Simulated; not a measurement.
# Te2Mo (P6_3/mmc): the PBE gap against the k mesh of the density

Aim: see how gap, energy and time of Te2Mo (P6_3/mmc) follow the k mesh of the density.

Calculated with an electronic-structure code; DFT, PBE, plane waves, PAW.

## 1. The starting structure

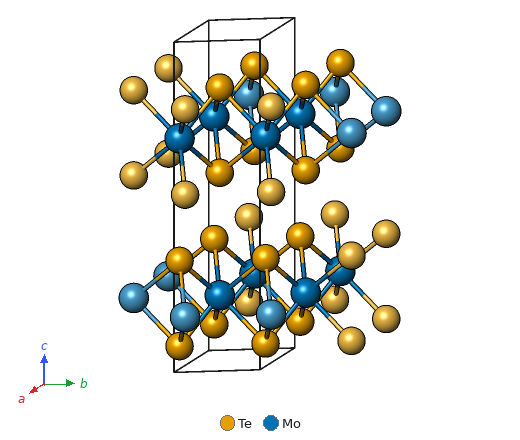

The starting structure, seen slightly off an axis (tellurium orange, molybdenum blue). 2×2×1 cells are drawn. Some periodic images of atoms are drawn too.

The cell and positions come from the Crystallography Open Database and are kept as given unless a step says otherwise. Spin-orbit coupling is left out unless a step names it. The default PAW set here is soft_2. Its files were made with PBE.

## 2. k mesh of the density: 3×3×1

input.yaml

```yaml
crystal:
  lattice:
    - [3.5182, 0.0, 0.0]
    - [-1.7591, 3.0468505756, 0.0]
    - [0.0, 0.0, 13.9736]
  atoms:
    - { symbol: Te, position: [0.3333333333, 0.6666666667, 0.621] }
    - { symbol: Te, position: [0.6666666667, 0.3333333333, 0.121] }
    - { symbol: Te, position: [0.3333333333, 0.6666666667, 0.879] }
    - { symbol: Te, position: [0.6666666667, 0.3333333333, 0.379] }
    - { symbol: Mo, position: [0.3333333333, 0.6666666667, 0.25] }
    - { symbol: Mo, position: [0.6666666667, 0.3333333333, 0.75] }
kpoints:
  mp_grid: { grid: [3, 3, 1] }
  band_path:
    path:
      - [0.0, 0.0, 0.0]
      - [0.5, 0.0, 0.0]
      - [0.33333333, 0.33333333, 0.0]
      - [0.0, 0.0, 0.5]
      - [0.5, 0.0, 0.5]
      - [0.33333333, 0.33333333, 0.5]
      - [0.199999998, 0.199999998, 0.0]
    npoints: 1
hamiltonian:
  xc: pbe
scf:
  occupations: { method: fixed }
  n_extra_bands: 6
output:
  eigenvalues: true
  forces: true
  stress: true
```

On the command line:

```
> dft run input.yaml --threads 3 --pin off --max-ram 64512MiB --backend cuda --events-out ev --progress --plain --runs-dir out --devices 1 --max-vram 24GiB  # rebuilt from the run's record
```

Numbers of over 12 decimals in the logs are rounded to 6 here.

The log of the run:

```text
scf.n_extra_bands = 6 over 46 filled bands (N_el = 92.0): the run solves 52 bands
GPUs: using 1 of 1 available (devices: 1).
Engine: dft, x86_64-unknown-linux-gnu
Pseudopotentials: kind: paw
Pseudopotential: Te, paw, valence charge 16, recommended cutoff 420 eV (normal), Te.paw
Pseudopotential: Mo, paw, valence charge 14, recommended cutoff 420 eV (normal), Mo.paw
Functional definition: PBE
  parameter kappa = 0.804
  parameter beta = 0.066725
  exchange = pbe_x(kappa = kappa, mu = beta*pi^2/3)
  correlation = pbe_c(beta = beta)
device memory: the entry about to start is reckoned to put 3.3 GiB on a device that reports 47.2 GiB free (of which the cap on the GPU budget leaves the run 24.0 GiB)
GPU FFT provider: cuFFT
GPU libraries: cuBLAS 13.8.2, cuFFT 12.4.0, cuSOLVER 12.3.4
Crystal: 6 atoms, lattice volume = 149.789 Å³
Basis set: ecut = 420 eV, 2909 PW (Γ), exchange–correlation on 48×48×192 points (8 copies of the dense FFT grid, shifted against one another)
Bands: 52, of which v1, the nominal top of the filled ones, is band 46 counted from 1 (45 counted from 0)
Symmetry: 24 space group operations
Space group: P63/mmc (ITA 194), of the structure as read, at distance tolerance 5.3e-5 Å
k-points: 3 of 9
Non-local potential: Te, projectors of the file, l = 0: 2, l = 1: 2, l = 2: 2, l = 3: 2
Non-local potential: Mo, projectors of the file, l = 0: 3, l = 1: 2, l = 2: 2, l = 3: 1
PAW form: soft (Blöchl's): semilocal exchange-correlation on the pseudo side does not see the compensation charge
PAW one-centre angular grid: Te, 590 points (default); XC on 64 Gauss nodes
PAW one-centre angular grid: Mo, 590 points (default); XC on 64 Gauss nodes
Initial density: superposition of atomic densities (neutral atoms: chi_scale 0, normalization atom), corrected by the library's trained network
Initial wavefunctions: pseudopotential atomic-orbital guess
GPU buffer pool allocated for 55296 grid points (all kernels)
GPU transforms: local potential and band sums: pruned to the plane-wave sphere, on 24×24×96
Functional: x = pbe(κ = 0.804, μ = 0.219515), c = pbe(β = 0.066725)
SCF iter   1: F=—  HF=-37833.548661 eV  |F-HF|=—  |Δ(HF+E_count)|=         —  Δρ=9.59e-3  dr2=2.68e-1  ethr=1.77e-3  ⟨swp⟩=5.3  Hψ=502  notcnv=0  defer=6
preconditioner: auto → Resta (q_TF=auto, 2.515 Å⁻¹)  ε∞=8.8  [insulator: Δε(μ)=0.981 eV  Ē_g=6.523 eV  n_scr=52 (ndim 8)  ℏωp=18.2 eV  f_vac=0.021  ε∞_Penn≈8.8]
SCF iter   2: F=—  HF=-37833.531154 eV  |F-HF|=—  |Δ(HF+E_count)|=   1.75e-2  Δρ=4.83e-3  dr2=4.95e-2  ethr=2.91e-4  ⟨swp⟩=2.3  Hψ=209  notcnv=0  defer=12
SCF iter   3: F=—  HF=-37833.527570 eV  |F-HF|=—  |Δ(HF+E_count)|=   3.58e-3  Δρ=2.47e-3  dr2=5.12e-3  ethr=5.38e-5  ⟨swp⟩=2.0  Hψ=189  notcnv=0  defer=12
SCF iter   4: F=—  HF=-37833.529423 eV  |F-HF|=—  |Δ(HF+E_count)|=   1.85e-3  Δρ=4.65e-4  dr2=2.43e-4  ethr=5.57e-6  ⟨swp⟩=2.0  Hψ=201  notcnv=0  defer=12
SCF iter   5: F=—  HF=-37833.529267 eV  |F-HF|=—  |Δ(HF+E_count)|=   1.55e-4  Δρ=8.21e-5  dr2=1.38e-5  ethr=2.65e-7  ⟨swp⟩=2.0  Hψ=204  notcnv=0  defer=9
SCF iter   6: F=—  HF=-37833.529957 eV  |F-HF|=—  |Δ(HF+E_count)|=   6.89e-4  Δρ=2.37e-5  dr2=1.18e-6  ethr=1.50e-8  ⟨swp⟩=2.0  Hψ=203  notcnv=0  defer=3
SCF iter   7: F=—  HF=-37833.529958 eV  |F-HF|=—  |Δ(HF+E_count)|=   1.25e-6  Δρ=7.55e-6  dr2=1.08e-7  ethr=1.28e-9  ⟨swp⟩=3.0  Hψ=322  notcnv=0  defer=3
SCF iter   8: F=-37833.529958 eV  HF=-37833.529958 eV  |F-HF|=4.95e-10  |Δ(HF+E_count)|=   7.01e-8  Δρ=1.97e-6  dr2=1.20e-8  ethr=1.09e-10  ⟨swp⟩=9.3  Hψ=677  notcnv=0
SCF 1 converged in 8 iterations: F = -37833.529958 eV  dr2 = 1.20e-8
[...]
device memory: the entry about to start is reckoned to put 2.4 GiB on a device that reports 46.9 GiB free (of which the cap on the GPU budget leaves the run 24.0 GiB)
NSCF: frozen V_eff on 7 k-points
SCF converged after 8 iterations
Free energy (F): -37833.529958 eV
Harris-Foulkes:  -37833.529958 eV  (|F-HF|=4.95e-10)
Internal energy: -37833.529958 eV  (E = F + TS)
E sigma→0 (E₀):  -37833.529958 eV
Fermi energy:    12.553199 eV
--- Per-component energies (eV) ---
  E_band       = -1141.855268
  E_kinetic    = 1610.507542
  E_local      = -7397.924901  (includes V_loc(G=0)·N_el)
  E_nonlocal   = -952.092496
  E_hartree    = 4142.951527
  E_xc         = -866.140828
  E_vxc        = -877.458309  (∫ρ·V_xc dr)
  E_paw        = -25054.208587  (= ΣΔE_a)
  E_vpaw       = -1810.795042  (= ΣTr[D̂ρ^β])
  E_aug_tail   = -0.000599  (compensation charges beyond the density's cutoff)
  E_ewald      = -9316.621616
  E_smearing   = -0.000000  (= −TS)
  E_closure    = -0.000000  (closes the sum)
  Σ components = -37833.529958   (vs F -37833.529958, Δ=0.00e0)
--- Forces (eV/Å), atoms counted from 1 ---
  atom   1  Te    -0.00000000     0.00000000     0.11427237
  atom   2  Te    -0.00000000    -0.00000000     0.11427237
  atom   3  Te     0.00000000     0.00000000    -0.11427237
  atom   4  Te     0.00000000    -0.00000000    -0.11427237
  atom   5  Mo    -0.00000000     0.00000000     0.00000000
  atom   6  Mo     0.00000000    -0.00000000     0.00000000
  max |Σ_I F_I| component: 2.78e-17 eV/Å
--- Stress (GPa, compression-positive) ---
        2.416815       0.000000       0.000000
        0.000000       2.416815       0.000000
        0.000000       0.000000       2.912813
  P = ⅓ Tr σ = 2.5821 GPa (25.821 kbar)
--- Band table (eV) ---
  k-point 0: bands = [... 42 lower, 11.5403, 11.5403, 12.1439, 12.5160, 15.3861, 15.3861, 15.5173, 15.5173, ... 2 higher]
  k-point 1: bands = [... 42 lower, 11.2800, 11.4977, 11.6356, 11.7976, 13.6818, 14.0782, 14.2698, 14.3020, ... 2 higher]
  k-point 2: bands = [... 42 lower, 10.6612, 10.6612, 12.3089, 12.5532, 13.5536, 13.5536, 13.6821, 14.7082, ... 2 higher]
```

Run time: 3.2 s. Hardware: 1 × NVIDIA H100 80GB HBM3 (shared by 3 runs) with 3 threads of AMD EPYC 7R13 (Zen 3), shared host; peak memory 0.98 GiB; 2.9 s of CPU time.

Numbers from this step:

```yaml
pressure: 2.582 GPa
gap: 0.7189 eV
valence_top_at: K
conduction_bottom_at: k = (0.200, 0.200, 0.000)
least_direct_gap: 1.000 eV
```

The gap is indirect, with the least direct gap 0.28 eV higher.

## 3. k mesh of the density: 6×6×2

input.yaml: that of step 2 with these lines changed.

```diff
@@ -13,3 +13,3 @@
 kpoints:
-  mp_grid: { grid: [3, 3, 1] }
+  mp_grid: { grid: [6, 6, 2] }
   band_path:
@@ -33 +33,5 @@
   stress: true
+  write_density: true
+  write_potential: true
+  elf: true
+  volumetric_format: npy
```

The log of the run:

```text
[...]
GPUs: using 1 of 1 available (devices: 1).
[...]
GPU FFT provider: cuFFT
GPU libraries: cuBLAS 13.8.2, cuFFT 12.4.0, cuSOLVER 12.3.4
Crystal: 6 atoms, lattice volume = 149.789 Å³
Basis set: ecut = 420 eV, 2909 PW (Γ), exchange–correlation on 48×48×192 points (8 copies of the dense FFT grid, shifted against one another)
[...]
k-point 0: bands = [... 42 lower, 11.4630, 11.4630, 12.1533, 12.4768, 15.3790, 15.3790, 15.5118, 15.5118, ... 2 higher]
  k-point 1: bands = [... 42 lower, 11.4454, 11.4454, 12.3955, 12.3955, 15.4167, 15.4167, 15.4167, 15.4167, ... 2 higher]
  k-point 2: bands = [... 42 lower, 11.2493, 11.4875, 12.0321, 12.1938, 14.2805, 14.5480, 14.5744, 14.8163, ... 2 higher]
  k-point 13: bands = [... 42 lower, 10.4828, 10.4828, 12.2673, 12.2673, 13.4563, 13.4563, 14.1036, 14.1036, ... 2 higher]
[key lines of the parts left out:]
SCF converged after 7 iterations
Free energy (F): -37833.393813 eV
Fermi energy:    12.476789 eV
P = ⅓ Tr σ = 2.9274 GPa (29.274 kbar)
```

Elapsed: 4.8 s, on 1 × NVIDIA H100 80GB HBM3 (shared by 3 runs) with 3 threads; peak memory 1 GiB; 3.7 s of CPU time.

Numbers from this step:

```yaml
pressure: 2.927 GPa
gap: 0.7110 eV
valence_top_at: Γ
conduction_bottom_at: k = (0.200, 0.200, 0.000)
least_direct_gap: 1.039 eV
```

The gap is 0.711 eV, −0.008 eV from the run before at this level.

## 4. k mesh of the density: 12×12×2 (the default)

input.yaml, the sections that differ from step 3:

```yaml
kpoints:
  mp_grid: { grid: [12, 12, 2] }
  band_path:
    path:
      - [[0.0, 0.0, 0.0], [0.5, 0.0, 0.0], [0.33333333, 0.33333333, 0.0], [0.0, 0.0, 0.0], [0.0, 0.0, 0.5], [0.5, 0.0, 0.5], [0.33333333, 0.33333333, 0.5], [0.0, 0.0, 0.5]]
      - [[0.5, 0.0, 0.5], [0.5, 0.0, 0.0]]
      - [[0.33333333, 0.33333333, 0.5], [0.33333333, 0.33333333, 0.0]]
    npoints: 10
scf:
  occupations: { method: fermi_dirac, width: 0.02 }
  n_extra_bands: 6
# crystal, hamiltonian, output: as in step 3
```

The log of the run:

```text
[...]
GPUs: using 1 of 1 available (devices: 1).
[...]
GPU FFT provider: cuFFT
GPU libraries: cuBLAS 13.8.2, cuFFT 12.4.0, cuSOLVER 12.3.4
Crystal: 6 atoms, lattice volume = 149.789 Å³
Basis set: ecut = 420 eV, 2909 PW (Γ), exchange–correlation on 48×48×192 points (8 copies of the dense FFT grid, shifted against one another)
[...]
k-point 0: bands = [... 42 lower, 11.4638, 11.4638, 12.1535, 12.4780, 15.3792, 15.3792, 15.5121, 15.5121, ... 2 higher]
  k-point 1: bands = [... 42 lower, 11.4462, 11.4462, 12.3965, 12.3965, 15.4169, 15.4169, 15.4169, 15.4169, ... 2 higher]
  k-point 2: bands = [... 42 lower, 11.4408, 11.4544, 12.3437, 12.3773, 15.0207, 15.1271, 15.1648, 15.2922, ... 2 higher]
  k-point 37: bands = [... 42 lower, 10.4831, 10.4831, 12.2661, 12.2661, 13.4573, 13.4573, 14.1038, 14.1038, ... 2 higher]
[key lines of the parts left out:]
SCF converged after 7 iterations
Free energy (F): -37833.394578 eV
Fermi energy:    12.834912 eV
P = ⅓ Tr σ = 2.9291 GPa (29.291 kbar)
```

Elapsed: 13 s, on 1 × NVIDIA H100 80GB HBM3 (shared by 3 runs) with 3 threads; peak memory 1.1 GiB.

Numbers from this step:

- pressure: 2.929 GPa
- gap: 0.7093 eV
- valence top at: Γ
- conduction bottom at: k = (0.200, 0.200, 0.000)
- least direct gap: 1.041 eV

The gap is 0.709 eV, −0.002 eV from the run before at this level.

## 5. k mesh of the density: 12×12×4

input.yaml, the sections that differ from step 4:

```yaml
kpoints:
  mp_grid: { grid: [12, 12, 4] }
  band_path:
    path:
      - [0.0, 0.0, 0.0]
      - [0.5, 0.0, 0.0]
      - [0.33333333, 0.33333333, 0.0]
      - [0.0, 0.0, 0.5]
      - [0.5, 0.0, 0.5]
      - [0.33333333, 0.33333333, 0.5]
      - [0.199999998, 0.199999998, 0.0]
    npoints: 1
scf:
  occupations: { method: fixed }
  n_extra_bands: 6
output:
  eigenvalues: true
  forces: true
  stress: true
# crystal, hamiltonian: as in step 4
```

The log of the run:

```text
[...]
GPUs: using 1 of 1 available (devices: 1).
[...]
GPU FFT provider: cuFFT
GPU libraries: cuBLAS 13.8.2, cuFFT 12.4.0, cuSOLVER 12.3.4
Crystal: 6 atoms, lattice volume = 149.789 Å³
Basis set: ecut = 420 eV, 2909 PW (Γ), exchange–correlation on 48×48×192 points (8 copies of the dense FFT grid, shifted against one another)
[...]
k-point 0: bands = [... 42 lower, 11.4637, 11.4637, 12.1534, 12.4779, 15.3792, 15.3792, 15.5120, 15.5120, ... 2 higher]
  k-point 1: bands = [... 42 lower, 11.4586, 11.4586, 12.2689, 12.4598, 15.3882, 15.3882, 15.4667, 15.4667, ... 2 higher]
  k-point 2: bands = [... 42 lower, 11.4461, 11.4461, 12.3964, 12.3964, 15.4168, 15.4168, 15.4168, 15.4168, ... 2 higher]
  k-point 56: bands = [... 42 lower, 10.4830, 10.4830, 12.2661, 12.2661, 13.4573, 13.4573, 14.1038, 14.1038, ... 2 higher]
[key lines of the parts left out:]
SCF converged after 7 iterations
Free energy (F): -37833.395050 eV
Fermi energy:    12.477898 eV
P = ⅓ Tr σ = 2.9264 GPa (29.264 kbar)
```

The job ended after 5.3 s (1 × NVIDIA H100 80GB HBM3 (shared by 3 runs) with 3 threads; peak memory 0.97 GiB; 4.9 s of CPU time).

This step gave:

- pressure: 2.926 GPa
- gap: 0.7094 eV
- valence top at: Γ
- conduction bottom at: k = (0.200, 0.200, 0.000)
- least direct gap: 1.041 eV

The gap is 0.709 eV, as in the run before at this level.

## 6. The series

Differences are against the last row; a negative gap means that bands overlap, and a run with a band path holds that path's time. Times are wall times on 1 × NVIDIA H100 80GB HBM3 (shared by 3 runs) with 3 threads of AMD EPYC 7R13 (Zen 3), shared host, good to a factor of about two.

| k mesh of the density | gap (eV) | direct gap (eV) | gap error (eV) | energy error (meV/atom) | irreducible k | time |
| --- | --- | --- | --- | --- | --- | --- |
| 3×3×1 | 0.719 | 1.000 | +0.010 | −22.5 | 3 | 3.2 s |
| 6×6×2 | 0.711 | 1.039 | +0.002 | +0.2 | 14 | 4.8 s |
| 12×12×2 | 0.709 | 1.041 | +0.000 | +0.1 | 38 | 13 s |
| 12×12×4 | 0.709 | 1.041 | +0.000 | +0.0 | 57 | 5.3 s |

## 7. Results

| Item | Value |
| --- | --- |
| 3×3×1 | 0.719 eV |
| 6×6×2 | 0.711 eV |
| 12×12×2 | 0.709 eV |
| 12×12×4 | 0.709 eV |

**Reading.** The gap holds to 0.02 eV from 3×3×1 on, the cheapest setting tried. At 3×3×1 the gap is off by +0.010 eV and the energy by −22 meV/atom. The gap is read over the mesh and added points near the edges, so meshes differ mainly through the density and, for a hybrid, the exchange operator.

[Paths, hosts, dates, memory and timing lines, banners, echoed tables and standing remarks are left out of the program output.]

[Logs are printed without paths, hosts, clocks, repeated set-up lines and the standing remarks that a program may print on its own settings, such as how far it seeks lower states.]

[Runs of the session that timed out or met a known fault of the program may be left out.]

[Cells called generated may have been cut or substituted from an entry of the Crystallography Open Database or the Materials Project.]

[Hosts, paths, dates, database ids (printed as entryN), source tags and the programs' standing remarks are cut or masked in the printed files.]
